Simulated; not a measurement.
# Cd: vibrational heat capacity

Cd, cubic, space group Fm3̄m (No. 225); a = 4.306 Å. The phonons behind the curve were computed with LDA from force constants that density-functional perturbation theory gave on 4 × 4 × 4 wavevectors (a plane-wave cutoff of 420 eV and 16 × 16 × 16 k-points), at the computed lattice constants.

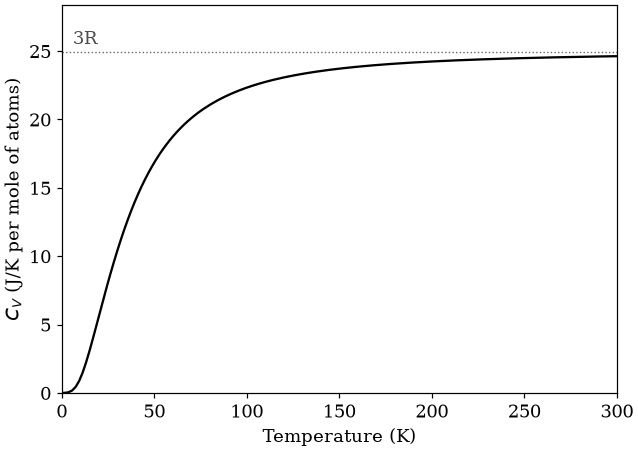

At 300 K the heat capacity is 24.6 J/K per mole of atoms, 99 % of the classical 3R = 24.9. Half of 3R is reached at 35 K and 90 % at 103 K. The highest phonon frequency is 129 cm⁻¹, which corresponds to 185 K: far below that temperature the stiffest modes are hardly excited. The calculation is harmonic and at constant volume, so a measured heat capacity at constant pressure lies somewhat higher at high temperature.

This is not the usual form of Cd, which has the space group P6₃/mmc.

Run time: 5.3 min on 2 threads of AMD EPYC 7R43 (Zen 3), shared host (DFPT phonons, LDA, Cd, 1 atom, k-mesh 16×16×16, cutoff 420 eV, q-mesh 4×4×4).
